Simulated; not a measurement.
# Atomic motion in the optical modes of SrCuO₂

SrCuO₂ in the orthorhombic space group Cmcm. The arrows show how the atoms move in one of the vibrations at the zone centre; half a period later all arrows turn round. Modes computed with PBEsol+D3(BJ) by linear response (a plane-wave cutoff of 420 eV and 12 × 12 × 12 k-points), at the computed lattice constants.

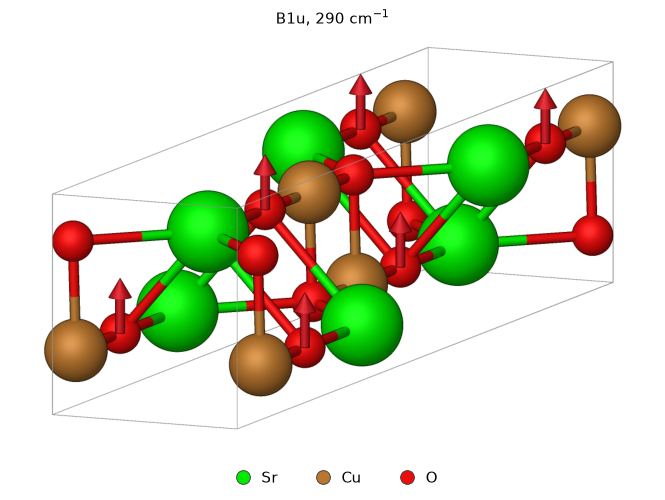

The B1u mode at 290 cm⁻¹: O has 92 % of the kinetic energy.

Measured cost: 17 s on 1 × NVIDIA GB200 (shared by up to 2 runs) with 16 threads of Arm Neoverse V2, shared host (DFPT phonons, PBEsol+D3(BJ), SrCuO2, 8 atoms, k-mesh 12×12×12, cutoff 420 eV).
